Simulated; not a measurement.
# Band-structure calculation of KCo$_{2}$As$_{2}$ (part 1 of 2)

KCo$_{2}$As$_{2}$ (5 atoms in the cell), computed with DFT PBEsol, spin-orbit coupling, plane waves, PAW.

The structure derives from a Materials Project entry. Figures and captions count atoms from 1; the log counts them from 0 in places.

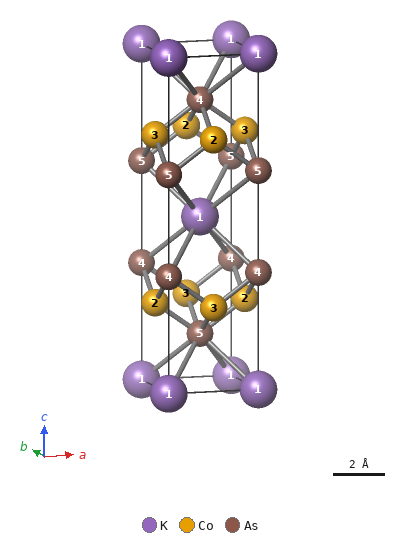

Figure 1. The input geometry (ball-and-stick view of the cell 2 times as large as that of the calculation, set on its symmetry axes, seen slightly off an axis; atoms are numbered from 1 in the order of the input). Near neighbours in the crystal (not all of them lie inside the picture): K has 8 As at 3.33 Å; Co has 4 As at 2.28 Å; As has 4 Co at 2.28 Å and 4 K at 3.33 Å.

### Summary

| quantity | value |
| --- | --- |
| outcome | converged |
| space group (tolerance 0.01 Å) | I4/mmm (139) |
| electrons treated | 73 |
| free energy | −21330.8832 eV |
| Fermi energy | 11.157 eV |
| gap on the k-point mesh | none (metallic) |
| net moment of the cell | 0.00 μB |
| integrated absolute moment | 0.00 μB |
| pressure | 0.03 GPa |
| largest force (length of the vector) | 0.002 eV/Å |
| hardware | 2 threads of Intel Xeon @ 2.50GHz (Skylake/Cascade Lake), 189 GiB of memory available, shared host |
| wall time | 22 min (CPU time 31 min) |
| peak memory | 2.6 GiB |

### Input
```yaml
crystal:
  lattice:
    - [-1.8577626038, 1.8577626038, 6.7394294254]
    - [1.8577626038, -1.8577626038, 6.7394294254]
    - [1.8577626038, 1.8577626038, -6.7394294254]
  atoms:
    - { symbol: K, position: [0.0, 0.0, 0.0] }
    - { symbol: Co, position: [0.75, 0.25, 0.5] }
    - { symbol: Co, position: [0.25, 0.75, 0.5] }
    - { symbol: As, position: [0.3482500352, 0.3482500352, 0.0] }
    - { symbol: As, position: [0.6517499648, 0.6517499648, 0.0] }
basis:
  ecutwfc: 420
kpoints:
  mp_grid: { grid: [14, 14, 14] }
  band_path:
    path:
      - [[0.0, 0.0, 0.0], [0.0, 0.0, 0.5], [0.25, 0.25, 0.25], [0.0, 0.5, 0.0], [0.0, 0.0, 0.0], [0.5, 0.5, -0.5], [0.26899653, 0.73100347, -0.26899653]]
      - [[-0.26899653, 0.26899653, 0.26899653], [0.0, 0.0, 0.0]]
      - [[0.0, 0.0, 0.5], [-0.03799305, 0.03799305, 0.5]]
      - [[0.5, 0.5, -0.03799305], [0.5, 0.5, -0.5]]
    npoints: 10
hamiltonian:
  xc: pbesol
scf:
  occupations: { method: gaussian, width: 0.1 }
output:
  forces: true
  stress: true
  eigenvalues: true
  populations: true
  dos: { projected: true, de: 0.02 }
  bader: false
  write_density: true
  write_potential: true
  elf: true
  volumetric_format: npy
magnetization:
  noncollinear: true
  spin_orbit: true
```

Command:
```bash
dft run input.yaml --threads 2 --pin off --max-ram 5120MiB --backend cpu --events-out ev --progress --plain --runs-dir out
```

### Output
```
basis.fft_grid_basis auto: the FFT boxes are laid along the combinations [[1, -1, 0], [0, 1, 0], [1, 0, 1]] of the cell's own vectors, 5.255, 7.233 and 3.716 Å long. The dense box has 36×50×25 points. Along the cell's own vectors, as sized, it would have 50×50×50, 2.78 times as many. Of the 16 symmetry operations that the crystal satisfies within crystal.symmetry.tolerance (time reversal apart; of a slab, those that keep its plane) the dense box along the cell's own vectors carries 16, and the one as laid loses 14 of those. basis.fft_grid_basis: typed keeps the cell's own vectors: state it where this run's energies or levels are differenced outside the engine with another run's, or held beside a run that keeps those vectors. Those combinations have planes normal to reciprocal vector 3, as the cell's own vectors have. Each planar average written beside output.write_density, output.write_potential has a row for each plane of the box: 25. The volumetric files lie along those combinations, not along the cell's own vectors: a cube or XSF file states them, and fields.json those of NumPy files.
Engine: dft, x86_64-unknown-linux-gnu
Pseudopotentials: kind: paw_fr
Pseudopotential: K, paw_fr, valence charge 9, recommended cutoff 420 eV (normal), K.paw#standard-fr
Pseudopotential: Co, paw_fr, valence charge 17, recommended cutoff 420 eV (normal), Co.paw#standard-fr
Pseudopotential: As, paw_fr, valence charge 15, recommended cutoff 420 eV (normal), As.paw#standard-fr
Functional definition: PBEsol
  exchange = pbesol_x
  correlation = pbesol_c
non-collinear run that drives no moment, with spin-orbit: no starting moment large enough to seed its density (crystal.atoms[].spin), no starting occupations that ask for one, no magnetisation constraint and no magnetic field, so the semilocal B_xc is pinned to zero
Crystal: 5 atoms, lattice volume = 93.039 Å³
Basis set: ecut = 420 eV, 1811 PW (Γ), FFT grids on a1−a2, a2, a1+a3, exchange–correlation on 72×100×50 points (8 copies of the dense FFT grid, shifted against one another)
Bands: 88, of which v1, the nominal top of the filled ones, is band 73 counted from 1 (72 counted from 0)
Symmetry: 16 space group operations + 16 with time reversal
Magnetic group: BNS 139.532 (UNI 1192), of the structure as read, at distance tolerance 4.5e-5 Å
k-points: 244 of 2744
Projection manifold: j_resolved (fully-relativistic pseudo-atomic orbitals)
Non-local potential: K, projectors of the file, l = 0: 3, l = 1: 4, l = 2: 4
Non-local potential: Co, projectors of the file, l = 0: 3, l = 1: 4, l = 2: 6, l = 3: 2
Non-local potential: As, projectors of the file, l = 0: 2, l = 1: 4, l = 2: 6, l = 3: 2
PAW form: soft (Blöchl's): semilocal exchange-correlation on the pseudo side does not see the compensation charge
PAW frozen core: K, regenerated for the run's functional, and the local potential with it (the file was generated under x = pbe(κ = 0.804, μ = 0.2195149727645171), c = pbe(β = 0.06672455060314922))
PAW frozen core: Co, regenerated for the run's functional, and the local potential with it (the file was generated under x = pbe(κ = 0.804, μ = 0.2195149727645171), c = pbe(β = 0.06672455060314922))
PAW frozen core: As, regenerated for the run's functional, and the local potential with it (the file was generated under x = pbe(κ = 0.804, μ = 0.2195149727645171), c = pbe(β = 0.06672455060314922))
PAW one-centre angular grid: K, 110 points (default); XC on 64 Gauss nodes
PAW one-centre angular grid: Co, 590 points (default); XC on 64 Gauss nodes
PAW one-centre angular grid: As, 590 points (default); XC on 64 Gauss nodes
Initial density: superposition of atomic densities (chi_scale 0.1, normalization cell, long waves kept (reshape's long-wave potential 0.06 eV rms))
Initial wavefunctions: pseudopotential atomic-orbital guess
Functional: x = pbesol(κ = 0.804, μ = 0.12345679012345678), c = pbesol(β = 0.046)
SCF iter   1: F=—  HF=-21332.879248 eV  |F-HF|=—  |Δ(HF+E_count)|=         —  Δρ=1.32e-1  dr2=1.76e1  dr2_m=0.00e0 (ungated)  ethr=3.10e-3  |M|=0.00e0 ∫|m|=0.00e0 μB  |m|>n=0.0e0 m-floor=0.0e0 τ_xc=0.0e0  β_m=0.30  ⟨swp⟩=7.4  Hψ=50575  notcnv=0  defer=312
preconditioner: auto → Kerker (q_TF=auto, 2.620 Å⁻¹)  [metal: Δε(μ)=0.001 eV  Ē_g=9.173 eV  σ=0.100 eV  W_gap=0.01  n_scr=32 (ndim 8)  ℏωp=22.8 eV  f_vac=0.010  D(μ)=3.62/eV (n_scr^D=32)]
spin=Noncollinear: Kerker preconditioning applied to the charge; magnetization (m_x, m_y, m_z) channels mix plain (no charge-response kernel on spin).
SCF iter   2: F=—  HF=-21331.688375 eV  |F-HF|=—  |Δ(HF+E_count)|=    1.19e0  Δρ=8.49e-2  dr2=3.34e0  dr2_m=0.00e0 (ungated)  ethr=3.10e-3  |M|=0.00e0 ∫|m|=0.00e0 μB  |m|>n=0.0e0 m-floor=0.0e0 τ_xc=0.0e0  β_m=0.26  ⟨swp⟩=3.0  Hψ=23085  notcnv=0  defer=1778
SCF iter   3: F=—  HF=-21331.234074 eV  |F-HF|=—  |Δ(HF+E_count)|=   4.54e-1  Δρ=2.99e-2  dr2=9.53e-1  dr2_m=0.00e0 (ungated)  ethr=3.10e-3  |M|=0.00e0 ∫|m|=0.00e0 μB  |m|>n=0.0e0 m-floor=0.0e0 τ_xc=0.0e0  β_m=0.51  ⟨swp⟩=2.1  Hψ=15390  notcnv=0  defer=1712
SCF iter   4: F=—  HF=-21330.896143 eV  |F-HF|=—  |Δ(HF+E_count)|=   3.38e-1  Δρ=8.64e-3  dr2=6.21e-2  dr2_m=0.00e0 (ungated)  ethr=1.31e-3  |M|=0.00e0 ∫|m|=0.00e0 μB  |m|>n=0.0e0 m-floor=0.0e0 τ_xc=0.0e0  β_m=0.66  ⟨swp⟩=2.4  Hψ=15469  notcnv=0  defer=1712
SCF iter   5: F=—  HF=-21330.887943 eV  |F-HF|=—  |Δ(HF+E_count)|=   8.20e-3  Δρ=8.40e-3  dr2=5.43e-2  dr2_m=0.00e0 (ungated)  ethr=8.50e-5  |M|=0.00e0 ∫|m|=0.00e0 μB  |m|>n=0.0e0 m-floor=0.0e0 τ_xc=0.0e0  β_m=0.67  ⟨swp⟩=2.0  Hψ=15373  notcnv=0  defer=1710
SCF iter   6: F=—  HF=-21330.883066 eV  |F-HF|=—  |Δ(HF+E_count)|=   4.88e-3  Δρ=1.13e-3  dr2=1.72e-3  dr2_m=0.00e0 (ungated)  ethr=7.43e-5  |M|=0.00e0 ∫|m|=0.00e0 μB  |m|>n=0.0e0 m-floor=0.0e0 τ_xc=0.0e0  β_m=0.84  ⟨swp⟩=2.0  Hψ=11613  notcnv=0  defer=1668
SCF iter   7: F=—  HF=-21330.883505 eV  |F-HF|=—  |Δ(HF+E_count)|=   4.39e-4  Δρ=2.07e-3  dr2=2.71e-3  dr2_m=0.00e0 (ungated)  ethr=2.35e-6  |M|=0.00e0 ∫|m|=0.00e0 μB  |m|>n=0.0e0 m-floor=0.0e0 τ_xc=0.0e0  β_m=0.84  ⟨swp⟩=2.1  Hψ=20423  notcnv=0  defer=1618
SCF iter   8: F=—  HF=-21330.883237 eV  |F-HF|=—  |Δ(HF+E_count)|=   2.68e-4  Δρ=2.27e-4  dr2=5.47e-5  dr2_m=0.00e0 (ungated)  ethr=2.35e-6  |M|=0.00e0 ∫|m|=0.00e0 μB  |m|>n=0.0e0 m-floor=0.0e0 τ_xc=0.0e0  β_m=0.81  ⟨swp⟩=2.3  Hψ=13873  notcnv=0  defer=1616
SCF iter   9: F=—  HF=-21330.883243 eV  |F-HF|=—  |Δ(HF+E_count)|=   5.57e-6  Δρ=3.71e-4  dr2=1.16e-4  dr2_m=0.00e0 (ungated)  ethr=7.49e-8  |M|=0.00e0 ∫|m|=0.00e0 μB  |m|>n=0.0e0 m-floor=0.0e0 τ_xc=0.0e0  β_m=0.81  ⟨swp⟩=2.0  Hψ=19258  notcnv=0  defer=1616
SCF iter  10: F=—  HF=-21330.883239 eV  |F-HF|=—  |Δ(HF+E_count)|=   4.51e-6  Δρ=1.32e-4  dr2=1.99e-5  dr2_m=0.00e0 (ungated)  ethr=7.49e-8  |M|=0.00e0 ∫|m|=0.00e0 μB  |m|>n=0.0e0 m-floor=0.0e0 τ_xc=0.0e0  β_m=0.84  ⟨swp⟩=1.9  Hψ=10317  notcnv=0  defer=1616
SCF iter  11: F=—  HF=-21330.883238 eV  |F-HF|=—  |Δ(HF+E_count)|=   9.89e-7  Δρ=2.06e-5  dr2=1.62e-6  dr2_m=0.00e0 (ungated)  ethr=2.73e-8  |M|=0.00e0 ∫|m|=0.00e0 μB  |m|>n=0.0e0 m-floor=0.0e0 τ_xc=0.0e0  β_m=0.92  ⟨swp⟩=1.7  Hψ=10162  notcnv=0  defer=1616
SCF iter  12: F=—  HF=-21330.883238 eV  |F-HF|=—  |Δ(HF+E_count)|=   6.08e-9  Δρ=7.34e-6  dr2=1.58e-7  dr2_m=0.00e0 (ungated)  ethr=2.22e-9  |M|=0.00e0 ∫|m|=0.00e0 μB  |m|>n=0.0e0 m-floor=0.0e0 τ_xc=0.0e0  β_m=0.95  ⟨swp⟩=2.0  Hψ=13581  notcnv=0  defer=1616
SCF iter  13: F=-21330.883237 eV  HF=-21330.883238 eV  |F-HF|=7.05e-8  |Δ(HF+E_count)|=   1.97e-8  Δρ=8.95e-6  dr2=7.92e-8  dr2_m=0.00e0 (ungated)  ethr=1.37e-10  |M|=0.00e0 ∫|m|=0.00e0 μB  |m|>n=0.0e0 m-floor=0.0e0 τ_xc=0.0e0  ⟨swp⟩=14.2  Hψ=72795  notcnv=0
SCF 1 converged in 13 iterations: F = -21330.883237 eV  dr2 = 7.92e-8
  greatest PAW one-centre occupation: 1.000 electrons in one spin orbital (limit 2), on the Co atom at site 2 (counted from 0), in its partial waves of l = 1
```

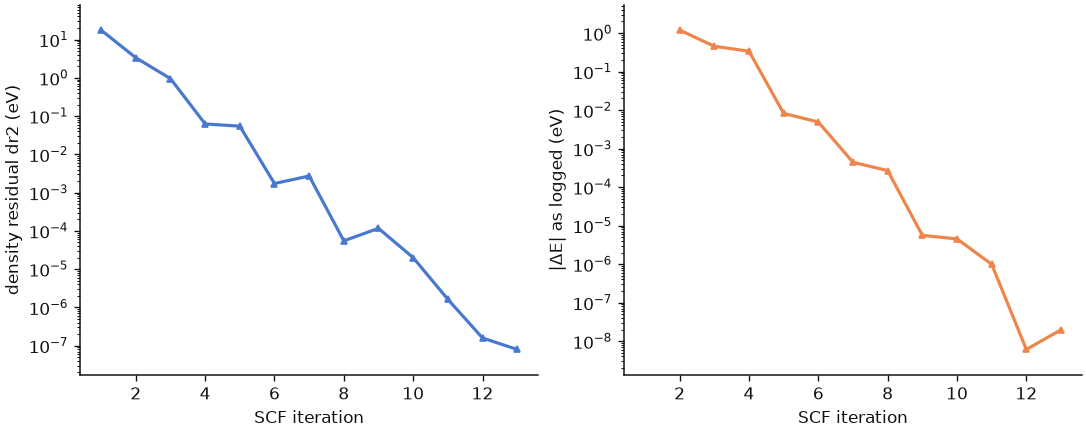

Figure 2. Convergence of the self-consistent field: density residual dr2 and size of the energy change against the SCF iteration. The residual comes down, with one marked jump up, by a factor of about 2, at step 9.

```
NSCF: frozen V_eff on 94 k-points
SCF converged after 13 iterations
Magnetization: |M| = 0.0000 μB,  M = (+0.0000, +0.0000, +0.0000) μB
Absolute magnetization: 0.0000 μB (∫|m|)
  site 0: m = (+0.0000, +0.0000, +0.0000) μB, |m| = 0.0000 μB  (R = 1.37 Å)
  site 1: m = (+0.0000, +0.0000, +0.0000) μB, |m| = 0.0000 μB  (R = 0.94 Å)
  site 2: m = (+0.0000, +0.0000, +0.0000) μB, |m| = 0.0000 μB  (R = 0.94 Å)
  site 3: m = (+0.0000, +0.0000, +0.0000) μB, |m| = 0.0000 μB  (R = 0.94 Å)
  site 4: m = (+0.0000, +0.0000, +0.0000) μB, |m| = 0.0000 μB  (R = 0.94 Å)
Free energy (F): -21330.883237 eV
Harris-Foulkes:  -21330.883238 eV  (|F-HF|=7.05e-8)
Internal energy: -21330.874017 eV  (E = F + TS)
E sigma→0 (E₀):  -21330.878627 eV
Entropy (-TS):   -0.009220 eV (-1.844 meV/atom)
Fermi energy:    11.157461 eV
--- Per-component energies (eV) ---
  E_band       = -1238.199245
  E_kinetic    = 1376.768162
  E_local      = -14869.879724  (includes V_loc(G=0)·N_el)
  E_nonlocal   = -403.780596
  E_hartree    = 6972.905955
  E_xc         = -608.586241
  E_vxc        = -734.248889  (∫ρ·V_xc dr)
  E_paw        = -7320.117992  (= ΣΔE_a)
  E_vpaw       = -552.907608  (= ΣTr[D̂ρ^β])
  E_aug_tail   = 0.000155  (compensation charges beyond the density's cutoff)
  E_ewald      = -6480.610545
  E_core_change = 2.426810  (= ΣΔE_core)
  E_smearing   = -0.009220  (= −TS)
  E_closure    = 0.000000  (closes the sum)
  Σ components = -21330.883237   (vs F -21330.883237, Δ=0.00e0)
--- Forces (eV/Å), atoms counted from 1 ---
  atom   1  K     -0.00000000     0.00000000    -0.00000000
  atom   2  Co    -0.00000000     0.00000000     0.00000000
  atom   3  Co     0.00000000     0.00000000     0.00000000
  atom   4  As     0.00000000    -0.00000000     0.00220532
  atom   5  As     0.00000000    -0.00000000    -0.00220532
  max |Σ_I F_I| component: 4.34e-19 eV/Å
```
